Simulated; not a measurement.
# Simulated XPS, UPS and emission spectra of GeSe

What would valence photoemission of GeSe look like, and what sets its shape?

From the literature, measured:
- Band energy, valence band maximum against vacuum level: -4.6 eV (UPS, He I; fragments of melt-grown crystal, air exposed; surface possibly chemically modified by surroundings; Ge-rich crystal with oxides; bulk-to-nanoflake trend opposite to the paper's DFT). “Liquid-Phase Exfoliated GeSe Nanoflakes for Photoelectrochemical-Type Photodetectors and Photoelectrochemical Water Splitting”, 2020, pmc:8011798.

Calculated with an electronic-structure code; DFT, LDA, plane-wave PAW, default files, scalar-relativistic, in the first sound run; inputs show where later runs differ.

The database entry behind the starting cell differs from later determinations by our own check (about 0.3 % short), so it need not match the best structure at ambient conditions.

## 1. Set-up

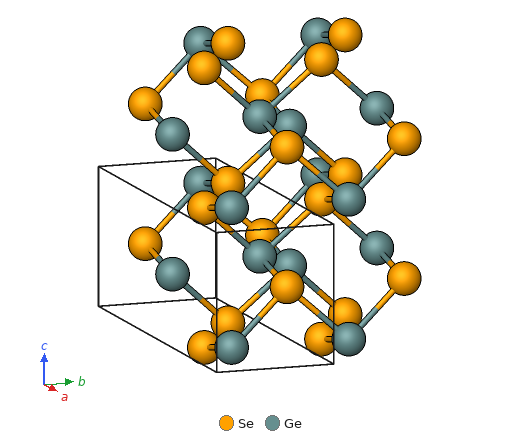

The cell as given, slightly off an axis (selenium orange, germanium teal). 1×2×2 cells are drawn. Some periodic images of atoms are drawn too.

Coordinates:

```cif
data_structure
_symmetry_space_group_name_H-M 'Pnma'
_symmetry_Int_Tables_number 62
_cell_length_a 10.7900
_cell_length_b 3.8200
_cell_length_c 4.3800
_cell_angle_alpha 90.000
_cell_angle_beta 90.000
_cell_angle_gamma 90.000
_cell_volume 180.53
loop_
_atom_site_label
_atom_site_type_symbol
_atom_site_symmetry_multiplicity
_atom_site_Wyckoff_symbol
_atom_site_fract_x
_atom_site_fract_y
_atom_site_fract_z
_atom_site_occupancy
Se1 Se 4 c 0.14800 0.25000 0.50300 1
Ge1 Ge 4 c 0.87900 0.25000 0.10600 1
```

## 2. Self-consistent run, DOS and bands

First the ground state, then the DOS by atom and shell, which the cross sections turn into spectra. The DOS is taken on a denser mesh than the density.

input.yaml reads:

```yaml
crystal:
  lattice:
    - [10.79, 0.0, 0.0]
    - [0.0, 3.82, 0.0]
    - [0.0, 0.0, 4.38]
  atoms:
    - { symbol: Se, position: [0.148, 0.25, 0.503] }
    - { symbol: Se, position: [0.648, 0.25, 0.997] }
    - { symbol: Se, position: [0.352, 0.75, 0.003] }
    - { symbol: Se, position: [0.852, 0.75, 0.497] }
    - { symbol: Ge, position: [0.879, 0.25, 0.106] }
    - { symbol: Ge, position: [0.379, 0.25, 0.394] }
    - { symbol: Ge, position: [0.621, 0.75, 0.606] }
    - { symbol: Ge, position: [0.121, 0.75, 0.894] }
kpoints:
  mp_grid: { grid: [2, 6, 6] }
  band_path:
    path:
      - [0.0, 0.0, 0.0]
      - [0.5, 0.0, 0.0]
      - [0.5, 0.5, 0.0]
      - [0.0, 0.5, 0.0]
      - [0.0, 0.0, 0.0]
      - [0.0, 0.0, 0.5]
      - [0.5, 0.0, 0.5]
      - [0.5, 0.5, 0.5]
      - [0.0, 0.5, 0.5]
      - [0.0, 0.0, 0.5]
    npoints: 10
scf:
  occupations: { method: fermi_dirac, width: 0.02 }
  n_extra_bands: 20
hamiltonian:
  xc: lda
  pseudopotentials: { kind: paw }
output:
  forces: true
  stress: true
  dos:
    projected: true
    de: 0.05
    e_range: [-28, 12]
    nscf_kmesh: { grid: [4, 12, 10] }
  fatbands: true
```

Launch:

```console
> dft run input.yaml --threads 4 --pin off --max-ram 8192MiB --backend cpu --events-out ev --progress --plain --runs-dir out
```

Numbers of over 12 decimals in the logs are rounded to 6 here.

The program printed:

```text
scf.n_extra_bands = 20 over 60 filled bands (N_el = 120.0): the run solves 80 bands
Engine: dft, aarch64-unknown-linux-gnu
Pseudopotentials: kind: paw
Pseudopotential: Se, paw, valence charge 16, recommended cutoff 420 eV (normal), Se.paw
Pseudopotential: Ge, paw, valence charge 14, recommended cutoff 420 eV (normal), Ge.paw
Functional definition: SPW92
  exchange = slater_x
  correlation = pw_c
Crystal: 8 atoms, lattice volume = 180.534 Å³
Basis set: ecut = 420 eV, 3547 PW (Γ)
Bands: 80, of which v1, the nominal top of the filled ones, is band 60 counted from 1 (59 counted from 0)
Symmetry: 8 space group operations
Space group: Pnma (ITA 62), of the structure as read, at distance tolerance 5.7e-5 Å
k-points: 32 of 72
Non-local potential: Se, projectors of the file, l = 0: 2, l = 1: 2, l = 2: 3, l = 3: 1
Non-local potential: Ge, projectors of the file, l = 0: 2, l = 1: 2, l = 2: 3, l = 3: 1
PAW form: soft (Blöchl's): semilocal exchange-correlation on the pseudo side does not see the compensation charge
PAW frozen core: Se, regenerated for the run's functional, and the local potential with it (the file was generated under x = pbe(κ = 0.804, μ = 0.219515), c = pbe(β = 0.066725))
PAW frozen core: Ge, regenerated for the run's functional, and the local potential with it (the file was generated under x = pbe(κ = 0.804, μ = 0.219515), c = pbe(β = 0.066725))
PAW one-centre angular grid: Se, 590 points (default); XC on 64 Gauss nodes
PAW one-centre angular grid: Ge, 590 points (default); XC on 64 Gauss nodes
Initial density: superposition of atomic densities (neutral atoms: chi_scale 0, normalization atom), corrected by the library's trained network
Initial wavefunctions: pseudopotential atomic-orbital guess
Functional: x = slater, c = lda
SCF iter   1: F=—  HF=-38397.606278 eV  |F-HF|=—  |Δ(HF+E_count)|=         —  Δρ=4.47e-3  dr2=2.06e-2  ethr=1.77e-3  ⟨swp⟩=6.0  Hψ=9483  notcnv=0  defer=70
preconditioner: auto → Resta (q_TF=auto, 2.549 Å⁻¹)  ε∞=2.4  [insulator: Δε(μ)=0.566 eV  Ē_g=20.657 eV  σ=0.020 eV  W_gap=1.00  n_scr=56 (ndim 8)  ℏωp=24.7 eV  f_vac=0.000  D(μ)=0.00/eV (n_scr^D=0)  ε∞_Penn≈2.4]
SCF iter   2: F=—  HF=-38397.597484 eV  |F-HF|=—  |Δ(HF+E_count)|=   8.79e-3  Δρ=2.31e-3  dr2=6.94e-3  ethr=1.72e-5  ⟨swp⟩=2.0  Hψ=4412  notcnv=0  defer=428
SCF iter   3: F=—  HF=-38397.595618 eV  |F-HF|=—  |Δ(HF+E_count)|=   1.87e-3  Δρ=5.64e-4  dr2=4.09e-4  ethr=5.78e-6  ⟨swp⟩=2.0  Hψ=2834  notcnv=0  defer=428
SCF iter   4: F=—  HF=-38397.595370 eV  |F-HF|=—  |Δ(HF+E_count)|=   2.48e-4  Δρ=1.42e-4  dr2=4.59e-5  ethr=3.41e-7  ⟨swp⟩=2.1  Hψ=4064  notcnv=0  defer=428
SCF iter   5: F=—  HF=-38397.595358 eV  |F-HF|=—  |Δ(HF+E_count)|=   1.21e-5  Δρ=4.17e-5  dr2=1.94e-6  ethr=3.83e-8  ⟨swp⟩=2.2  Hψ=2963  notcnv=0  defer=428
SCF iter   6: F=-38397.595358 eV  HF=-38397.595358 eV  |F-HF|=1.95e-9  |Δ(HF+E_count)|=   9.89e-8  Δρ=5.02e-6  dr2=3.29e-8  ethr=8.33e-11  ⟨swp⟩=8.6  Hψ=12552  notcnv=0
SCF 1 converged in 6 iterations: F = -38397.595358 eV  dr2 = 3.29e-8
  greatest PAW one-centre occupation: 1.000 electrons in one spin orbital (limit 2), on the Se atom at site 3 (counted from 0), in its partial waves of l = 2
NSCF: frozen V_eff on 91 k-points
NSCF: frozen V_eff on 126 k-points
SCF converged after 6 iterations
Free energy (F): -38397.595358 eV
Harris-Foulkes:  -38397.595358 eV  (|F-HF|=1.95e-9)
Internal energy: -38397.595358 eV  (E = F + TS)
E sigma→0 (E₀):  -38397.595358 eV
Entropy (-TS):   -0.000000 eV (-0.000 meV/atom)
Fermi energy:    8.864734 eV
--- Per-component energies (eV) ---
  E_band       = -2098.697118
  E_kinetic    = 917.606492
  E_local      = -18692.420028  (includes V_loc(G=0)·N_el)
  E_nonlocal   = -687.080769
  E_hartree    = 8697.870953
  E_xc         = -715.232897
  E_vxc        = -653.848700  (∫ρ·V_xc dr)
  E_paw        = -15053.930229  (= ΣΔE_a)
  E_vpaw       = -378.706574  (= ΣTr[D̂ρ^β])
  E_aug_tail   = -0.001330  (compensation charges beyond the density's cutoff)
  E_ewald      = -12880.910302
  E_core_change = 16.502754  (= ΣΔE_core)
  E_smearing   = -0.000000  (= −TS)
  E_closure    = 0.000000  (closes the sum)
  Σ components = -38397.595358   (vs F -38397.595358, Δ=0.00e0)
--- Forces (eV/Å), atoms counted from 1 ---
  atom   1  Se    -0.12464806    -0.00000000     0.10066687
  atom   2  Se    -0.12464806     0.00000000    -0.10066687
  atom   3  Se     0.12464806    -0.00000000     0.10066687
  atom   4  Se     0.12464806     0.00000000    -0.10066687
  atom   5  Ge     0.01048378    -0.00000000     0.11108435
  atom   6  Ge     0.01048378     0.00000000    -0.11108435
  atom   7  Ge    -0.01048378    -0.00000000     0.11108435
  atom   8  Ge    -0.01048378     0.00000000    -0.11108435
  max |Σ_I F_I| component: 1.39e-17 eV/Å
--- Stress (GPa, compression-positive) ---
       -0.923232      -0.000000      -0.000000
       -0.000000      -1.626025      -0.000000
       -0.000000      -0.000000      -2.312617
  P = ⅓ Tr σ = -1.6206 GPa (-16.206 kbar)
--- Band table (eV; the first three rows and the last of 32) ---
  k-point 0: bands = [... 56 lower, 7.2647, 7.4542, 7.7458, 8.4659, 9.1473, 11.1818, 11.2526, 11.2597, ... 16 higher]
  k-point 1: bands = [... 56 lower, 7.2595, 7.2699, 7.9072, 8.3826, 9.2890, 10.5865, 11.1510, 11.2744, ... 16 higher]
  k-point 2: bands = [... 56 lower, 7.1143, 8.0141, 8.0469, 8.5683, 9.5854, 9.9109, 10.1071, 10.6108, ... 16 higher]
  k-point 31: bands = [... 56 lower, 7.0736, 7.0736, 7.0736, 7.0736, 11.0714, 11.0714, 11.0714, 11.0714, ... 16 higher]
```

It took 38 s on 4 threads of Arm Neoverse V2, shared host; peak memory 1.2 GiB; 2.5 min of CPU time.

The column dr2 measures how far the density is from self-consistency, as an energy; F and HF (Harris–Foulkes) agree once it is small.

Numbers from this step:

```yaml
free_energy: -38397.5954 eV
fermi_energy: 8.865 eV
symmetry_operations: 8
pressure: -1.621 GPa
gap_on_the_k_mesh: 0.5790 eV
zero_of_energy: valence-band maximum
share_of_occupied_states_in_no_projected_shell: 0.0031 of the occupied states in the window
gap_on_the_path: 0.5914 eV
least_direct_gap_on_the_path: 0.6814 eV
valence_top_on_path: -0.0124 eV
```

The electronic bands at the labelled points (eV, zero at the valence-band maximum; v1 is the highest filled band, c1 the lowest empty one):

| point | v4 | v3 | v2 | v1 | c1 | c2 | c3 | c4 |
| --- | --- | --- | --- | --- | --- | --- | --- | --- |
| Γ | -1.30 | -1.11 | -0.82 | -0.10 | 0.58 | 2.61 | 2.68 | 2.69 |
| X | -1.62 | -1.62 | -0.40 | -0.40 | 2.30 | 2.30 | 2.47 | 2.47 |
| S | -1.63 | -1.63 | -1.63 | -1.63 | 1.42 | 1.42 | 1.42 | 1.42 |
| Y | -1.50 | -1.50 | -1.23 | -1.23 | 1.08 | 1.08 | 1.13 | 1.13 |
| Γ | -1.30 | -1.11 | -0.82 | -0.10 | 0.58 | 2.61 | 2.68 | 2.69 |
| Z | -1.05 | -1.05 | -0.42 | -0.42 | 1.28 | 1.28 | 2.02 | 2.02 |
| U | -0.66 | -0.66 | -0.53 | -0.53 | 1.33 | 1.33 | 1.99 | 1.99 |
| R | -1.50 | -1.50 | -1.50 | -1.50 | 2.50 | 2.50 | 2.50 | 2.50 |
| T | -2.27 | -2.27 | -1.56 | -1.56 | 2.90 | 2.90 | 3.23 | 3.23 |
| Z | -1.05 | -1.05 | -0.42 | -0.42 | 1.28 | 1.28 | 2.02 | 2.02 |

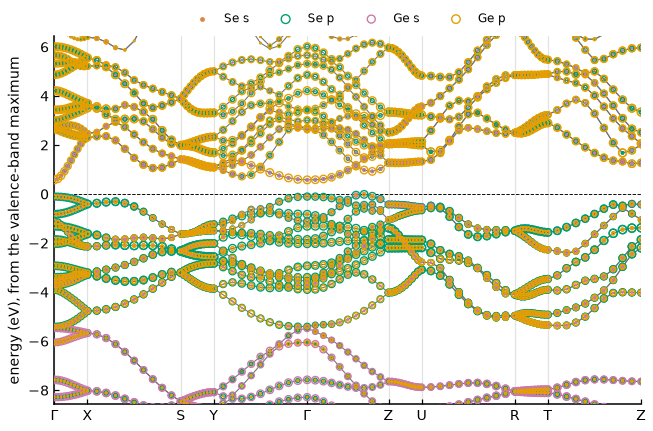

Electronic bands along the path; dots are coloured as in the legend, and their area grows with the weight.

The DOS has structure finer than the step of the table below, so its rows give means over 2.5 eV, whole bins alone (the curve runs from -26.1 to 7.96 eV). Peaks (eV: height): total -24.64: 381; Se 4p -3.34: 3.50, -2.74: 3.65, -2.14: 4.59, -1.34: 4.10; Ge 4p -3.34: 1.77, -2.14: 1.74, 3.16: 4.25, 4.46: 3.14; Ge 4s -14.24: 0.412, -8.14: 3.23, -7.74: 2.84, -0.74: 0.910; Se 4s -12.84: 10.1.

Table of DOS by E, zero at the valence-band maximum; means over each step; values in states/eV/cell:

| E (eV) | total | Se 4p | Ge 4p | Ge 4s | Se 4s | Ge 3d |
| --- | --- | --- | --- | --- | --- | --- |
| -17.5 | 0 | 0 | 0 | 0 | 0 | 0 |
| -15.0 | 0.698 | 0.0192 | 0.101 | 0.117 | 0.460 | 0 |
| -12.5 | 2.50 | 0.0356 | 0.330 | 0.142 | 1.99 | 0.00280 |
| -10.0 | 0.282 | 0.0821 | 0.0124 | 0.175 | 0.0121 | 0 |
| -7.5 | 2.79 | 0.732 | 0.126 | 1.68 | 0.246 | 5.0e-4 |
| -5.0 | 2.41 | 1.35 | 0.828 | 0.155 | 0.0641 | 9.3e-4 |
| -2.5 | 5.52 | 3.53 | 1.52 | 0.338 | 0.0792 | 0.00247 |
| 0.0 | 2.09 | 1.14 | 0.543 | 0.330 | 0.0438 | 4.8e-4 |
| 2.5 | 5.26 | 1.31 | 3.17 | 0.175 | 0.205 | 7.1e-4 |
| 5.0 | 3.93 | 1.01 | 2.20 | 0.0520 | 0.0702 | 0 |

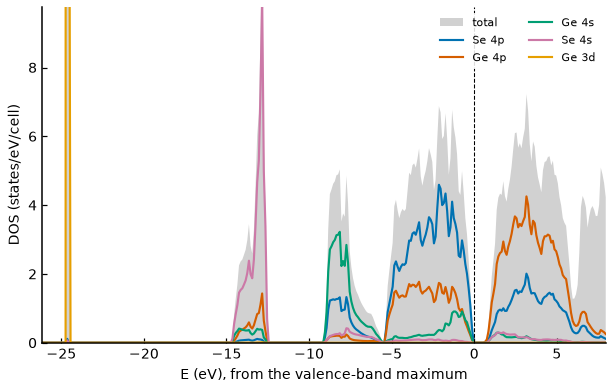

DOS, plotted against E. The peaks of deep states run off the scale.

Sums over each group's atoms; a table of it gives point samples, which can step over narrow peaks. DOS of the group against E, zero at the valence-band maximum; values in states/eV:

| E (eV) | Se1: Se 4p | Ge5: Ge 4p | Ge5: Ge 4s | Se1: Se 4s | Ge5: Ge 3d |
| --- | --- | --- | --- | --- | --- |
| -15.0 | 0 | 0 | 0 | 0 | 0 |
| -12.5 | 0.00253 | 0.0541 | 0.0147 | 0.553 | 9.4e-4 |
| -10.0 | 0 | 0 | 0 | 0 | 0 |
| -7.5 | 0.694 | 0.119 | 1.41 | 0.312 | 6.2e-4 |
| -5.0 | 1.57 | 1.07 | 0.116 | 0.0439 | 9.4e-4 |
| -2.5 | 3.19 | 1.32 | 0.230 | 0.0879 | 0.00245 |
| 0.0 | 0.130 | 0.0253 | 0.0335 | 0.00118 | 0 |
| 2.5 | 1.52 | 3.63 | 0.171 | 0.227 | 9.0e-4 |
| 5.0 | 1.18 | 2.55 | 0.0645 | 0.0854 | 3.6e-4 |
| 7.5 | 0.150 | 0.264 | 0.0104 | 0.00965 | 0 |

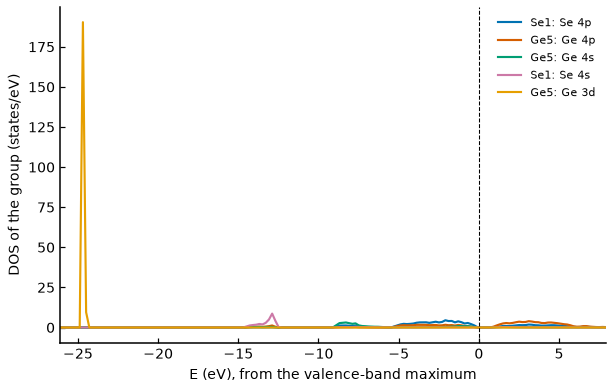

DOS of the group, plotted against E.

Simulated valence spectra by photon energy, shown to 13 eV, since a deeper line would dwarf them at some energies; the 100 % can be that line's tail at the edge; this run's widths, added to any smearing of the DOS itself: Gaussian 0.6 eV, Lorentzian 0.05 eV plus 0.08 an eV of depth. Intensity against binding energy, zero at the valence-band maximum; values in % of the maximum within 13 eV:

| binding energy (eV) | 21.2 eV | 40.8 eV | 100 eV | 1486.7 eV | 8047.8 eV |
| --- | --- | --- | --- | --- | --- |
| 0 | 14.8 | 16.2 | 17.5 | 17.5 | 10.5 |
| 2 | 99.6 | 99.3 | 69.3 | 98.9 | 52.9 |
| 4 | 69.4 | 69.6 | 52.5 | 70.1 | 36.4 |
| 6 | 8.62 | 14.9 | 27.1 | 21.5 | 18.6 |
| 8 | 20.8 | 44.6 | 68.2 | 66.6 | 66.6 |
| 10 | 2.35 | 7.43 | 27.2 | 13.2 | 11.1 |
| 12 | - | 14.2 | 50.8 | 33.3 | 36.3 |

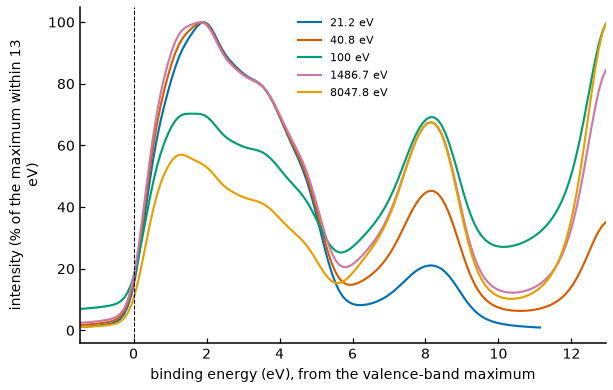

Intensity against binding energy.

Maxima picked by a test of local sharpness, so broad peaks and shoulders can be missing; peaks within 0.45 eV of a curve's cut are left out. Valence peaks, by row:

| photon energy (eV) | binding energy (eV) | height (% of the maximum within 13 eV) | main shell | its share (%) |
| --- | --- | --- | --- | --- |
| 21.2 | 8.164 | 21.08 | Se 4p | 93.8 |
| 21.2 | 1.914 | 100 | Se 4p | 87.91 |
| 40.8 | 24.61 | 296 | Ge 3d | 99.9 |
| 40.8 | 13.06 | 35.66 | Se 4s | 72.14 |
| 40.8 | 8.164 | 45.32 | Ge 4s | 48.43 |
| 40.8 | 1.864 | 100 | Se 4p | 79.93 |
| 100 | 24.61 | 3746 | Ge 3d | 99.99 |
| 100 | 13.11 | 101.1 | Se 4s | 61.62 |
| 100 | 8.164 | 69.26 | Ge 4s | 53.8 |
| 100 | 1.664 | 70.29 | Se 4p | 57.81 |
| 100 | 1.564 | 70.3 | Se 4p | 56.74 |
| 1487 | 24.61 | 638 | Ge 3d | 99.92 |
| 1487 | 13.06 | 85.6 | Se 4s | 82.59 |
| 1487 | 8.164 | 67.57 | Ge 4s | 58.73 |
| 1487 | 1.814 | 100 | Se 4p | 72.28 |
| 8048 | 24.61 | 42.96 | Ge 3d | 98.68 |
| 8048 | 13.06 | 100.7 | Se 4s | 92 |
| 8048 | 8.164 | 67.56 | Ge 4s | 73.26 |
| 8048 | 1.314 | 57.04 | Se 4p | 53.15 |

The intensity has structure finer than the step of the table below, so its rows give means over 2 eV, whole bins alone (the curve runs from -26.1 to 1.46 eV). Peaks (eV: height): Se K-beta valence -2.2: 100.0; Se K-beta valence, E along x -2.0: 99.0; Se K-beta valence, E along y -2.3: 101; Se K-beta valence, E along z -2.2: 101; Se L3-N1 -13.0: 99.9.

Shapes are the site's partial DOS without matrix elements, which overweights lines from ligand s bands. Table of intensity by emission energy less the core level's binding energy, zero at the valence-band maximum; means over each step; 7 of 10 lines; values in % of the unpolarised maximum:

| emission energy less the core level's binding energy (eV) | Se K-beta valence | Se K-beta valence, E along x | Se K-beta valence, E along y | Se K-beta valence, E along z | Se L3-N1 | Ge K-beta valence | Ge K-beta valence, E along x |
| --- | --- | --- | --- | --- | --- | --- | --- |
| -24 | 0.831 | 0.839 | 0.825 | 0.829 | 1.20 | 0.996 | 1.04 |
| -22 | 0.988 | 0.997 | 0.982 | 0.987 | 1.72 | 1.32 | 1.38 |
| -20 | 1.25 | 1.26 | 1.24 | 1.25 | 2.85 | 1.93 | 2.01 |
| -18 | 1.70 | 1.71 | 1.69 | 1.69 | 5.78 | 3.26 | 3.41 |
| -16 | 2.54 | 2.58 | 2.53 | 2.52 | 17.6 | 7.31 | 7.74 |
| -14 | 4.15 | 4.22 | 4.13 | 4.10 | 71.0 | 18.0 | 18.5 |
| -12 | 6.33 | 6.40 | 6.36 | 6.22 | 57.9 | 16.2 | 16.1 |
| -10 | 13.2 | 13.4 | 13.5 | 12.9 | 14.8 | 11.6 | 12.3 |
| -8 | 26.0 | 26.1 | 26.9 | 25.0 | 14.1 | 18.1 | 19.9 |
| -6 | 38.6 | 38.4 | 38.3 | 39.0 | 9.33 | 38.4 | 38.7 |
| -4 | 78.0 | 75.7 | 78.4 | 79.8 | 6.01 | 87.6 | 83.3 |
| -2 | 95.7 | 95.9 | 94.8 | 96.4 | 5.10 | 92.2 | 99.8 |
| 0 | 50.5 | 55.0 | 44.5 | 52.2 | 2.20 | 41.4 | 53.0 |

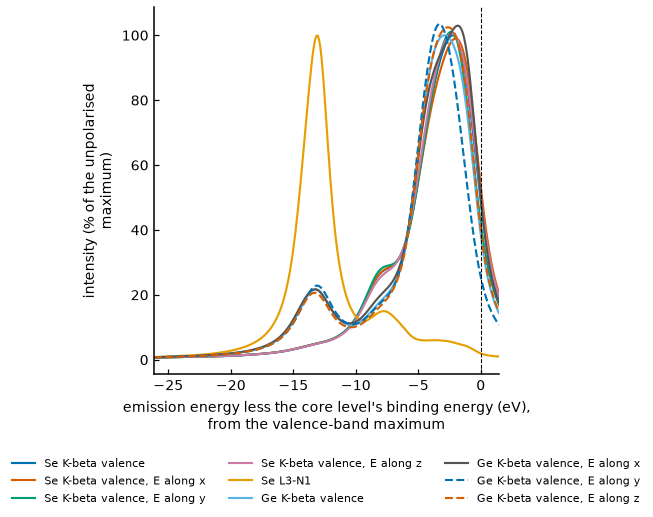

Intensity, plotted against emission energy less the core level's binding energy.

Sums over each group's atoms; left-over states aren't shared out by site. Site centres, by row:

| group | element | shell | occupied states | centre of occupied part (eV) | centre up to the window's top (eV) |
| --- | --- | --- | --- | --- | --- |
| Se1 | Se | 4s | 7.18 | -12.19 | -10.72 |
| Se1 | Se | 4p | 17.09 | -3.344 | -1.402 |
| Ge5 | Ge | 4s | 7.278 | -6.922 | -6.114 |
| Ge5 | Ge | 4p | 8.194 | -4.488 | 0.7199 |
| Ge5 | Ge | 3d | 40 | -24.62 | -24.62 |

Window up to 8.0 eV. Shell moments, by row:

| element | shell | occupied states an atom | centre of occupied part (eV) | rms width of occupied part (eV) | centre up to the window's top (eV) | rms width up to the window's top (eV) |
| --- | --- | --- | --- | --- | --- | --- |
| Se | 4s | 1.795 | -12.19 | 2.79 | -10.72 | 5.223 |
| Se | 4p | 4.273 | -3.344 | 2.405 | -1.402 | 3.859 |
| Ge | 4s | 1.82 | -6.922 | 3.447 | -6.114 | 4.284 |
| Ge | 4p | 2.048 | -4.488 | 3.805 | 0.7199 | 4.658 |
| Ge | 3d | 9.999 | -24.62 | 0.3875 | -24.62 | 0.4538 |

The spectra weight each projected shell by its atomic cross section (Dirac–Hartree–Slater) and angular factor, for unpolarised light with the analyser at 54.7° from the beam. Broadening, on top of any smearing of the DOS itself: a Gaussian of 0.6 eV and a Lorentzian of 0.05 eV plus 0.08 times the binding energy (full widths), Fermi edge at 300 K. Curves are cut 10 eV under the photon energy, above any shell that the free atom's threshold puts out of reach, or at the lower edge of the window: 11.2 eV at 21.2 eV, 26.2 eV at 40.8 eV, 26.2 eV at 100 eV, 26.2 eV at 1486.7 eV and 26.2 eV at 8047.8 eV. Dipole terms alone, which is rough above 3 keV; no background, satellites or final-state effects.

How the area divides among the shells (%):

| shell | 21.2 eV | 40.8 eV | 100 eV | 1486.7 eV | 8047.8 eV |
| --- | --- | --- | --- | --- | --- |
| Se 4s | 0.0 | 5.2 | 1.6 | 7.9 | 35.8 |
| Se 4p | 86.9 | 24.3 | 1.6 | 12.2 | 19.5 |
| Ge 4s | 0.0 | 5.6 | 1.2 | 5.6 | 24.0 |
| Ge 4p | 13.1 | 5.1 | 0.4 | 3.1 | 4.4 |
| Ge 3d | 0.0 | 59.8 | 95.2 | 71.3 | 16.4 |

Cross sections used, in Mb an electron:

| shell | 21.2 eV | 40.8 eV | 100 eV | 1486.7 eV | 8047.8 eV |
| --- | --- | --- | --- | --- | --- |
| Se 4s | - | 0.075 | 0.065 | 0.0011 | 3.3e-5 |
| Se 4p | 2.0 | 0.14 | 0.027 | 6.9e-4 | 7.5e-6 |
| Ge 4s | 0.0022 | 0.078 | 0.047 | 7.4e-4 | 2.2e-5 |
| Ge 4p | 0.73 | 0.064 | 0.016 | 3.6e-4 | 3.5e-6 |
| Ge 3d | - | 0.17 | 0.77 | 0.0019 | 3.0e-6 |

At this level the gap is 0.59 eV on the path.

(Part 1 of 3 ends here.)

[Logs are printed without paths, hosts, clocks, repeated set-up lines and the standing remarks that a program may print on its own settings, such as how far it seeks lower states.]

[Hosts, paths, dates, database ids (printed as entryN), source tags and the programs' standing remarks are cut or masked in the printed files.]

[Maps of the electrostatic potential energy from the program leave out the sawtooth potential of an applied field or a dipole correction, so their vacuum need not be flat; work functions include it.]

[Peak lists hold at most the 14 tallest peaks of each spectrum; further lines can be left out.]
